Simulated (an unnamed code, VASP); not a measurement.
**MgSe: VASP beside the unnamed code**

One calculation is typed for both programs; each brings its own data sets and cutoff. How far apart do they land? The cell comes out of the VASP series on this material, whose earlier steps may have relaxed, scaled or displaced it; both programs get it as it stands.

Main program and level: unnamed code; plane waves, with VASP 6.6.1 beside it; relaxation of cell and atoms at r2SCAN with rVV10.

## Step 1: The starting structure

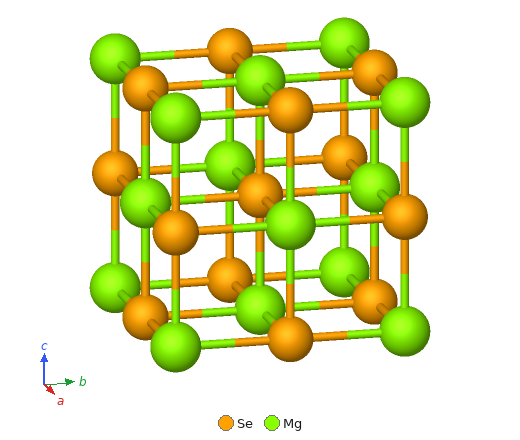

The cell as given, slightly off an axis (selenium orange, magnesium green). This picture shows the conventional cell, with its axes. Some periodic images of atoms are drawn too.

## Step 2: unnamed code: relaxation of cell and atoms, r2SCAN with rVV10

The unnamed code runs on its default PAW (the set named soft_2) files.

The relaxed volume is the usual yardstick between codes: its relative difference is about their pressure difference at one cell divided by the bulk modulus.

The input, input.yaml:

```yaml
crystal:
  lattice:
    - [0.0, 2.7245525297, 2.7245525297]
    - [2.7245525297, 0.0, 2.7245525297]
    - [2.7245525297, 2.7245525297, 0.0]
  atoms:
    - { symbol: Se, position: [0.5, 0.5, 0.5] }
    - { symbol: Mg, position: [0.0, 0.0, 0.0] }
hamiltonian:
  xc: r2scan
  pseudopotentials: { kind: paw }
  dispersion: rvv10
kpoints:
  mp_grid: { grid: [8, 8, 8] }
scf:
  occupations: { method: gaussian, width: 0.03 }
relax:
  f_tol: 0.01
  max_steps: 60
  cell: { stress_tol: 0.05 }
output:
  forces: true
  stress: true
```

Started as:

```sh
$ dft run input.yaml --threads 4 --pin off --max-ram 9216MiB --backend cpu --events-out ev --progress --plain --runs-dir out
```

Numbers of over 12 decimals in the logs are rounded to 6 here.

The program printed:

```text
Engine: dft, aarch64-unknown-linux-gnu
Pseudopotentials: kind: paw
Pseudopotential: Se, paw, valence charge 16, recommended cutoff 500 eV (meta_gga), Se.paw
Pseudopotential: Mg, paw, valence charge 10, recommended cutoff 500 eV (meta_gga), Mg.paw
Functional definition: r2SCAN+rVV10
  parameter k0 = 0.174
  parameter k1 = 0.065
  parameter a1 = 4.9479
  exchange = r2scan_x(k0 = k0, k1 = k1, a1 = a1)
  correlation = r2scan_c + rvv10(11.95, 0.0093)
Crystal: 2 atoms, lattice volume = 40.450 Å³
Basis set: ecut = 500 eV, 965 PW (Γ), exchange–correlation on 128×128×128 points (64 copies of the dense FFT grid, shifted against one another)
Bands: 17, of which v1, the nominal top of the filled ones, is band 13 counted from 1 (12 counted from 0)
Symmetry: 48 space group operations
Space group: Fm-3m (ITA 225), of the structure as read, at distance tolerance 3.4e-5 Å
k-points: 29 of 512
Non-local potential: Se, projectors of the file, l = 0: 2, l = 1: 2, l = 2: 3, l = 3: 1
Non-local potential: Mg, projectors of the file, l = 0: 3, l = 1: 2, l = 2: 1
PAW form: soft (Blöchl's): semilocal exchange-correlation on the pseudo side does not see the compensation charge
rVV10 density: all electrons in the spheres
PAW frozen core: Se, regenerated for the run's functional (the file was generated under x = pbe(κ = 0.804, μ = 0.219515), c = pbe(β = 0.066725))
PAW frozen core: Mg, regenerated for the run's functional (the file was generated under x = pbe(κ = 0.804, μ = 0.219515), c = pbe(β = 0.066725))
PAW one-centre angular grid: Se, 590 points (default); XC on 160 Gauss nodes
PAW one-centre angular grid: Mg, 302 points (default); XC on 224 Gauss nodes
Initial density: superposition of atomic densities (neutral atoms: chi_scale 0, normalization atom), corrected by the library's trained network
Initial wavefunctions: pseudopotential atomic-orbital guess
Functional: x = r2scan, c = r2scan + rvv10(b = 11.95, C = 0.0093); τ floored in thin density (d = 2e-4 eV/Å³)
SCF iter   1: F=—  HF=-7405.701856 eV  |F-HF|=—  |Δ(HF+E_count)|=         —  Δρ=6.15e-3  dr2=8.91e-3  dr2_τ=7.13e-3  ethr=1.77e-3  ⟨swp⟩=6.0  Hψ=2436  notcnv=0
preconditioner: auto → none  [insulator: Δε(μ)=2.443 eV  Ē_g=12.136 eV  σ=0.030 eV  W_gap=1.00  n_scr=14 (ndim 8)  ℏωp=16.5 eV  f_vac=0.000  D(μ)=0.00/eV (n_scr^D=0)  ε∞_Penn≈2.9]
SCF iter   2: F=—  HF=-7405.743643 eV  |F-HF|=—  |Δ(HF+E_count)|=   4.18e-2  Δρ=2.29e-3  dr2=1.53e-3  dr2_τ=7.36e-5  ethr=3.43e-5  ⟨swp⟩=2.1  Hψ=1223  notcnv=0
SCF iter   3: F=—  HF=-7405.744305 eV  |F-HF|=—  |Δ(HF+E_count)|=   6.62e-4  Δρ=5.66e-4  dr2=7.79e-5  dr2_τ=4.67e-6  ethr=5.90e-6  ⟨swp⟩=3.0  Hψ=986  notcnv=0
SCF iter   4: F=—  HF=-7405.744358 eV  |F-HF|=—  |Δ(HF+E_count)|=   5.36e-5  Δρ=1.07e-4  dr2=2.70e-6  dr2_τ=9.78e-8  ethr=3.00e-7  ⟨swp⟩=2.9  Hψ=863  notcnv=0
SCF iter   5: F=—  HF=-7405.744360 eV  |F-HF|=—  |Δ(HF+E_count)|=   1.76e-6  Δρ=1.46e-5  dr2=1.51e-7  dr2_τ=6.28e-9  ethr=1.04e-8  ⟨swp⟩=2.0  Hψ=585  notcnv=0
SCF iter   6: F=-7405.744360 eV  HF=-7405.744360 eV  |F-HF|=7.10e-9  |Δ(HF+E_count)|=   3.56e-8  Δρ=4.63e-6  dr2=5.35e-9  dr2_τ=3.42e-10  ethr=3.85e-10  ⟨swp⟩=4.0  Hψ=1481  notcnv=0
SCF 1 converged in 6 iterations: F = -7405.744360 eV  dr2 = 5.35e-9
  greatest PAW one-centre occupation: 1.000 electrons in one spin orbital (limit 2), on the Mg atom at site 1 (counted from 0), in its partial waves of l = 0
relax step   1: F+E_penalty+E_count = -7405.74436014 eV  Δ(F+E_penalty+E_count) = +0.000e0 eV  max|allowed force component| = 1.093e-29 eV/Å  Δτ_max = 0.0000 Å  P = +0.192 GPa  Ω = 40.450 Å³  (6 SCF iters, dr2 threshold 1.00e-7 eV, accepted)
[...]
relax step   2: F+E_penalty+E_count = -7405.74440884 eV  Δ(F+E_penalty+E_count) = -4.870e-5 eV  max|allowed force component| = 2.156e-29 eV/Å  Δτ_max = 0.0000 Å  P = -0.054 GPa  Ω = 40.596 Å³  energy of the carried Pulay correction = -1.400e-5 eV  (4 SCF iters, dr2 threshold 9.26e-8 eV, accepted)
[...]
relax step   3: F+E_penalty+E_count = -7405.74441745 eV  Δ(F+E_penalty+E_count) = -8.613e-6 eV  max|allowed force component| = 2.662e-30 eV/Å  Δτ_max = 0.0000 Å  P = -0.000 GPa  Ω = 40.564 Å³  energy of the carried Pulay correction = -1.091e-5 eV  (4 SCF iters, dr2 threshold 7.39e-9 eV, accepted)
[...]
relax step   4: F+E_penalty+E_count = -7405.74442773 eV  Δ(F+E_penalty+E_count) = -1.028e-5 eV  max|allowed force component| = 9.549e-30 eV/Å  Δτ_max = 0.0000 Å  P = -0.000 GPa  Ω = 40.564 Å³  stress off target by 3.28e-4 GPa  SCF on the basis re-selected at this cell (its energy is not comparable with the rows above)  (5 SCF iters)
basis re-selected at this cell: Δ(F+E_penalty+E_count) = -1.028e-5 eV, ΔP = -0.000 GPa vs the last step (what re-selecting the basis moved, of the pressure what is left beyond the Pulay correction that the steps carried, after the strain that the cell walked since its last selection, with what the two solves' SCF thresholds leave and, on support functions, any second-order correction that the steps lacked; it is no m [...]
SCF converged after 5 iterations
Free energy (F): -7405.744428 eV
Harris-Foulkes:  -7405.744428 eV  (|F-HF|=3.18e-11)
Internal energy: -7405.744428 eV  (E = F + TS)
E sigma→0 (E₀):  -7405.744428 eV
Fermi energy:    8.715719 eV
--- Per-component energies (eV) ---
  E_band       = -728.106896
  E_kinetic    = 196.975232
  E_local      = -3828.010629  (includes V_loc(G=0)·N_el)
  E_nonlocal   = -500.847251
  E_hartree    = 1689.569296
  E_xc         = -125.574163
  E_vxc        = -146.720789  (∫ρ·V_xc dr)
  E_paw        = -2221.154902  (= ΣΔE_a)
  E_vpaw       = 163.674683  (= ΣTr[D̂ρ^β])
  E_aug_tail   = -0.000213  (compensation charges beyond the density's cutoff)
  E_vtau       = 7.683481  (kinetic-family band-sum trace: ∫τ·v_τ [+ j·A + Jᵃ·Aᵃ] dr)
  E_ewald      = -2614.910819
  E_core_change = -1.790978  (= ΣΔE_core)
  E_smearing   = -0.000000  (= −TS)
  E_closure    = 0.000000  (closes the sum)
  Σ components = -7405.744428   (vs F -7405.744428, Δ=0.00e0)
--- Forces (eV/Å), atoms counted from 1 ---
  atom   1  Se     0.00000000    -0.00000000     0.00000000
  atom   2  Mg    -0.00000000     0.00000000     0.00000000
  max |Σ_I F_I| component: 1.88e-29 eV/Å
--- Stress (GPa, compression-positive) ---
       -0.000328      -0.000000      -0.000000
       -0.000000      -0.000328       0.000000
       -0.000000      -0.000000      -0.000328
  P = ⅓ Tr σ = -0.0003 GPa (-0.003 kbar)
--- Relaxed structure (3 steps of the walk, 3 accepted, 1 SCFs on fresh bases) ---
  F+E_penalty+E_count = -7405.74442773 eV   max|allowed force component| = 9.549e-30 eV/Å   (the final SCF, on the basis selected at the relaxed cell)
  cell:  # Å, volume = 40.5638 Å³
    - [0, 2.727112, 2.727112]
    - [2.727112, 0, 2.727112]
    - [2.727112, 2.727112, 0]
  atoms:
    - { symbol: Se, position: [0.5, 0.5, 0.5] }
    - { symbol: Mg, position: [0, 0, 0] }
```

Wall time 3.9 s (4 threads of Arm Neoverse V2, shared host); peak memory 0.41 GiB; 14 s of CPU time.

## Step 3: VASP: relaxation of cell and atoms, r2SCAN with rVV10

The same cell, functional, mesh and smearing now go to VASP, with its own data sets and cutoff.

Lines of VASP's logs that name or quote its potential files are left out.

The input, INCAR:

```
SYSTEM = MgSe
PREC = Accurate
ENCUT = 450
EDIFF = 1E-06
NELM = 100
ISMEAR = 0
SIGMA = 0.03
LREAL = .FALSE.
ALGO = Normal
METAGGA = R2SCAN
LUSE_VDW = .TRUE.
IVDW_NL = 2
BPARAM = 11.95
CPARAM = 0.0093
LASPH = .TRUE.
NBANDS = 10
LORBIT = 11
LWAVE = .FALSE.
LCHARG = .FALSE.
KPAR = 4
IBRION = 2
NSW = 50
ISIF = 3
EDIFFG = -0.006
```

The input, POSCAR:

```
MgSe
1.0
    0.0000000000      2.7245525297      2.7245525297
    2.7245525297      0.0000000000      2.7245525297
    2.7245525297      2.7245525297      0.0000000000
Se Mg
1 1
Direct
    0.5000000000      0.5000000000      0.5000000000
    0.0000000000      0.0000000000      0.0000000000
```

The input, KPOINTS:

```
Automatic mesh
0
Gamma
8 8 8
0 0 0
```

The projector-augmented-wave data sets are Se and Mg (PBE family, release 64).

Started as:

```sh
$ mpirun -np 4 vasp_std
```

The program printed:

```text
[banner, memory and clock lines left out]
running    4 mpi-ranks, on    1 nodes
 distrk:  each k-point on    1 cores,    4 groups
 distr:  one band on    1 cores,    1 groups

 POSCAR found type information on POSCAR SeMg
 POSCAR found :  2 types and       2 ions
|                                                                             |
|               ----> ADVICE to this user running VASP <----                  |
|                                                                             |
|     You have switched on vdW-DFT.                                           |
|     This routine was written and supplied by Jiri Klimes. We recommend      |
|     that you carefully read and cite the following publications:            |
|       J. Klimes, D.R. Bowler, A. Michelides                                 |
|          J. Phys.: Cond Matt. 22 022201 (2010)                              |
|       J. Klimes, D.R. Bowler, A. Michelides                                 |
|          Phys. Rev. B. 83, 195131 (2011)                                    |
|     and references therein.                                                 |
|                                                                             |

|                                                                             |
|               ----> ADVICE to this user running VASP <----                  |
|                                                                             |
|     You enforced a specific xc type in the INCAR file but a different       |
|     [... a line on the potential file left out ...]
|     I HOPE YOU KNOW WHAT YOU ARE DOING!                                     |
|                                                                             |

 LDA part: xc-table for (None), standard interpolation
 POSCAR, INCAR and KPOINTS ok, starting setup
 FFT: planning ... GRIDC
 FFT: planning ... GRID_SOFT
 FFT: planning ... GRID
 WAVECAR not read
 entering main loop
       N       E                     dE             d eps       ncg     rms          rms(c)
Total rVV10 correction in eV:      0.2225935    12.6471602
Total rVV10 correction in eV:      0.2225935    12.6471602
Total rVV10 correction in eV:      0.2225935    12.6471602
Total rVV10 correction in eV:      0.2225935    12.6471602
DAV:   1     0.554559843316E+01    0.55456E+01   -0.32393E+03   628   0.571E+02
DAV:   2    -0.212546849618E+02   -0.26800E+02   -0.25261E+02   726   0.997E+01
DAV:   3    -0.224594434945E+02   -0.12048E+01   -0.12023E+01   700   0.222E+01
DAV:   4    -0.224658651708E+02   -0.64217E-02   -0.64211E-02   660   0.181E+00
DAV:   5    -0.224659031193E+02   -0.37948E-04   -0.37948E-04   730   0.144E-01    0.340E+00
Total rVV10 correction in eV:      0.2333869    12.6471600
Total rVV10 correction in eV:      0.2333869    12.6471600
Total rVV10 correction in eV:      0.2333869    12.6471600
Total rVV10 correction in eV:      0.2333869    12.6471600
DAV:   6    -0.211464514657E+02    0.13195E+01   -0.84192E-01   590   0.510E+00    0.248E+00
Total rVV10 correction in eV:      0.2429899    12.6471600
Total rVV10 correction in eV:      0.2429899    12.6471600
Total rVV10 correction in eV:      0.2429899    12.6471600
Total rVV10 correction in eV:      0.2429899    12.6471600
DAV:   7    -0.211307385511E+02    0.15713E-01   -0.21050E-01   654   0.237E+00    0.101E+00
Total rVV10 correction in eV:      0.2458777    12.6471600
Total rVV10 correction in eV:      0.2458777    12.6471600
Total rVV10 correction in eV:      0.2458777    12.6471600
Total rVV10 correction in eV:      0.2458777    12.6471600
DAV:   8    -0.211325090468E+02   -0.17705E-02   -0.68884E-03   660   0.627E-01    0.157E-01
Total rVV10 correction in eV:      0.2458117    12.6471600
Total rVV10 correction in eV:      0.2458117    12.6471600
Total rVV10 correction in eV:      0.2458117    12.6471600
Total rVV10 correction in eV:      0.2458117    12.6471600
DAV:   9    -0.211324328714E+02    0.76175E-04   -0.14883E-03   624   0.201E-01    0.115E-01
Total rVV10 correction in eV:      0.2458163    12.6471600
Total rVV10 correction in eV:      0.2458163    12.6471600
Total rVV10 correction in eV:      0.2458163    12.6471600
Total rVV10 correction in eV:      0.2458163    12.6471600
DAV:  10    -0.211324251940E+02    0.76775E-05   -0.77123E-05   670   0.543E-02    0.211E-02
Total rVV10 correction in eV:      0.2458420    12.6471600
Total rVV10 correction in eV:      0.2458420    12.6471600
Total rVV10 correction in eV:      0.2458420    12.6471600
Total rVV10 correction in eV:      0.2458420    12.6471600
DAV:  11    -0.211324237716E+02    0.14223E-05   -0.82775E-06   644   0.178E-02    0.187E-03
Total rVV10 correction in eV:      0.2458378    12.6471600
Total rVV10 correction in eV:      0.2458378    12.6471600
Total rVV10 correction in eV:      0.2458378    12.6471600
Total rVV10 correction in eV:      0.2458378    12.6471600
DAV:  12    -0.211324236887E+02    0.82881E-07   -0.89735E-08   346   0.229E-03
Total rVV10 correction in eV:      0.2458409    12.6471600
Total rVV10 correction in eV:      0.2458409    12.6471600
Total rVV10 correction in eV:      0.2458409    12.6471600
Total rVV10 correction in eV:      0.2458409    12.6471600
Total rVV10 correction in eV:      0.2458382    12.6471600
Total rVV10 correction in eV:      0.2458382    12.6471600
Total rVV10 correction in eV:      0.2458382    12.6471600
Total rVV10 correction in eV:      0.2458382    12.6471600
   1 F= -.21132424E+02 E0= -.21132424E+02  d E =-.211324E+02
 curvature:   0.00 expect dE= 0.000E+00 dE for cont linesearch  0.000E+00
 trial: gam= 0.00000 g(F)=  0.256E-60 g(S)=  0.949E-06 ort = 0.000E+00 (trialstep = 0.100E+01)
 search vector abs. value=  0.949E-06
 reached required accuracy - stopping structural energy minimisation
```

Parts of OUTCAR (step 3):

```text
ion  position               nearest neighbor table
   1  0.500  0.500  0.500-   2 2.72   2 2.72   2 2.72   2 2.72   2 2.72   2 2.72
   2  0.000  0.000  0.000-   1 2.72   1 2.72   1 2.72   1 2.72   1 2.72   1 2.72

  LATTYP: Found a face centered cubic cell.
 ALAT       =     5.4491050594

 Subroutine GETGRP returns: Found 48 space group operations
 (whereof 48 operations were pure point group operations)

The static configuration has the point symmetry O_h .

 Found     29 irreducible k-points:

   k-points           NKPTS =     29   k-points in BZ     NKDIM =     29   number of bands    NBANDS=     10

   dimension x,y,z NGX =    28 NGY =   28 NGZ =   28
   dimension x,y,z NGXF=    56 NGYF=   56 NGZF=   56

   ENCUT  =  450.0 eV  33.07 Ry    5.75 a.u.   6.66  6.66  6.66*2*pi/ulx,y,z

   NELECT =       8.0000    total number of electrons

 k-points in reciprocal lattice and weights: Automatic mesh
   0.00000000  0.00000000  0.00000000       0.002
   0.12500000  0.00000000  0.00000000       0.016
   0.25000000  0.00000000  0.00000000       0.016
   0.37500000  0.00000000  0.00000000       0.016
   0.50000000  0.00000000  0.00000000       0.008
   0.12500000  0.12500000  0.00000000       0.012
   0.25000000  0.12500000  0.00000000       0.047
   0.37500000  0.12500000  0.00000000       0.047
   0.50000000  0.12500000  0.00000000       0.047
[...]
-0.37500000  0.50000000  0.12500000       0.023
  -0.25000000  0.50000000  0.25000000       0.012

 average (electrostatic) potential at core
       1 -58.0461       2 -41.4159

 E-fermi :   3.1929

 k-point     1 :       0.0000    0.0000    0.0000
  band No.  band energies     occupation
      1     -10.4261      2.00000
      2       2.9749      2.00000
      3       2.9749      2.00000
      4       2.9749      2.00000
      5       6.4436      0.00000
      6      10.9688      0.00000
      7      10.9688      0.00000
      8      10.9688      0.00000
      9      13.5317      0.00000
    ...

 k-point     2 :       0.1250    0.0000    0.0000
  band No.  band energies     occupation
      1     -10.2877      2.00000
      2       1.8185      2.00000
      3       2.8693      2.00000
      4       2.8693      2.00000
      5       7.3383      0.00000
      6      10.6957      0.00000
      7      11.2098      0.00000
      8      11.2098      0.00000
      9      12.6055      0.00000
    ...

 k-point     3 :       0.2500    0.0000    0.0000
  band No.  band energies     occupation
      1      -9.9168      2.00000
      2      -0.0152      2.00000
      3       2.6396      2.00000
      4       2.6396      2.00000
      5       7.8247      0.00000
      6      10.6571      0.00000
      7      10.6571      0.00000
      8      11.5305      0.00000
      9      13.2490      0.00000
    ...

  Total        0.0036214      0.0036214      0.0036214     -0.0000000      0.0000000     -0.0000000
  in kB        0.1434408      0.1434408      0.1434408     -0.0000000      0.0000000     -0.0000000
  external PRESSURE =       0.1434408 kB  Pullay stress =       0.0000000 kB

  energy-cutoff  :      450.00
  volume of cell :       40.45
      direct lattice vectors                 reciprocal lattice vectors
     0.000000000  2.724552530  2.724552530    -0.183516374  0.183516374  0.183516374
     2.724552530  0.000000000  2.724552530     0.183516374 -0.183516374  0.183516374
     2.724552530  2.724552530  0.000000000     0.183516374  0.183516374 -0.183516374

 POSITION                                       TOTAL-FORCE (eV/Angst)
 -----------------------------------------------------------------------------------
      2.72455      2.72455      2.72455        -0.000000      0.000000      0.000000
      0.00000      0.00000      0.00000         0.000000     -0.000000     -0.000000
 -----------------------------------------------------------------------------------
    total drift:                                0.000000      0.000000      0.000000

  FREE ENERGIE OF THE ION-ELECTRON SYSTEM (eV)
  ---------------------------------------------------
  free  energy   TOTEN  =       -21.1324236887 eV

  energy  without entropy=      -21.1324236887  energy(sigma->0) =      -21.13242369

 reached required accuracy - stopping structural energy minimisation

 total charge
# of ion       s       p       d       tot
------------------------------------------
    1        1.426   2.569   0.011   4.007
    2        0.128   0.117   0.032   0.277
--------------------------------------------------
tot          1.554   2.687   0.043   4.283

[... 3 further parts left out ...]
```

CONTCAR:

```
MgSe
   1.00000000000000
     0.0000000000000000    2.7245525296999999    2.7245525296999999
     2.7245525296999999    0.0000000000000000    2.7245525296999999
     2.7245525296999999    2.7245525296999999    0.0000000000000000
  Se              Mg
     1     1
Direct
     0.5000000000000000    0.5000000000000000    0.5000000000000000
     0.0000000000000000    0.0000000000000000    0.0000000000000000
```

## Step 4: Comparison

Known differences besides the PAW data sets themselves: VASP keeps PBE cores, the unnamed code makes them for the functional; both relaxations stop at a tolerance, which leaves soft axes loose, and VASP keeps its plane-wave basis; the data sets hold 26 valence electrons in the unnamed code (default PAW (the set named soft_2) files) and 8 in VASP; the cutoff is 500 eV in the unnamed code and 450 eV in VASP; the unnamed code adds a Pulay correction to the stress that steers its cell, VASP none. Total energies have different zeros and are not compared.

Compared:

| quantity | unnamed code | VASP | difference |
| --- | --- | --- | --- |
| volume (Å³) | 40.56 | 40.45 | +0.28 % |
| edge a after relaxation, in the typed setting (Å) | 3.857 | 3.853 | +0.09 % |

The walks stopped with 0.00 GPa left in the unnamed code and 0.01 GPa in VASP; each walk ends within a tolerance, so the volume difference is uncertain by about these residues over the bulk modulus, most in soft cells.

## Step 5: Summary of results

| Quantity | Value |
| --- | --- |
| difference in volume (relaxation of cell and atoms, r2SCAN with rVV10) | 0.28 % |

In words: The difference in volume is 0.28 % (relaxation of cell and atoms, r2SCAN with rVV10), within the 1.2 % picked in this series as the mark of a large difference, as far as the stopping tolerances let one tell. Differences of this kind measure data sets and numerical settings, not the functional's error against experiment.

[Lines on the potential files, build, host, timing and source positions are cut from VASP's logs without a mark.]

[Logs are printed without paths, hosts, clocks, repeated set-up lines and the standing remarks that a program may print on its own settings, such as how far it seeks lower states.]

[Hosts, paths, dates, database ids (printed as entryN), source tags and the programs' standing remarks are cut or masked in the printed files.]
